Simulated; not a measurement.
# Structure of CsNbN₂

CsNbN₂ (space group Fd3̄m, No. 227); a = 8.946 Å. Cell and atoms were relaxed with PBE.

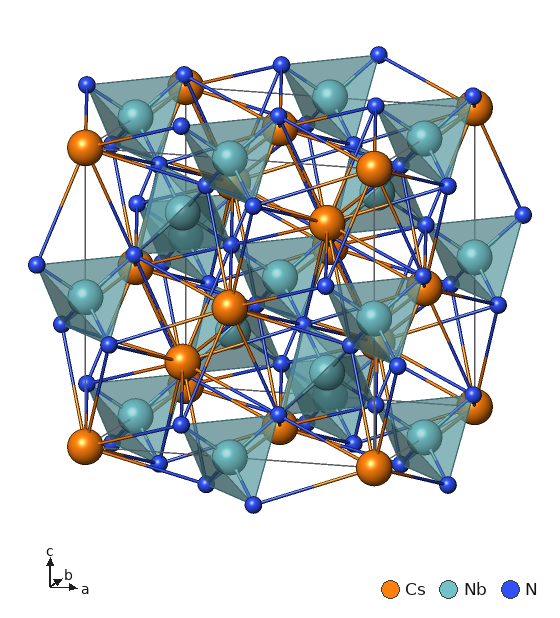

The Nb atoms sit inside the shaded polyhedra. Thin lines mark the conventional cell. Atoms beyond the cell are drawn where they complete the neighbours of those inside.

Around each Cs lie twelve N, 3.71 Å away. Around each Nb lie four N, at the corners of a regular tetrahedron, 1.94 Å away. The NbN₄ tetrahedra share corners with one another. Each N is bound to six Cs and two Nb. The bonds link all atoms into one three-dimensional net.

With 8 formula units in a cell of 716.0 Å³ the density is 4.71 g/cm³. The structure is taken as given: this run doesn't tell whether it is the form that the compound takes at room conditions.

The run (cell relaxation, PBE, CsNbN2, 8 atoms, k-mesh 5×5×5, cutoff 420 eV) took 9.5 s on 1 thread of Intel Xeon Platinum 8488C (Sapphire Rapids), shared host.
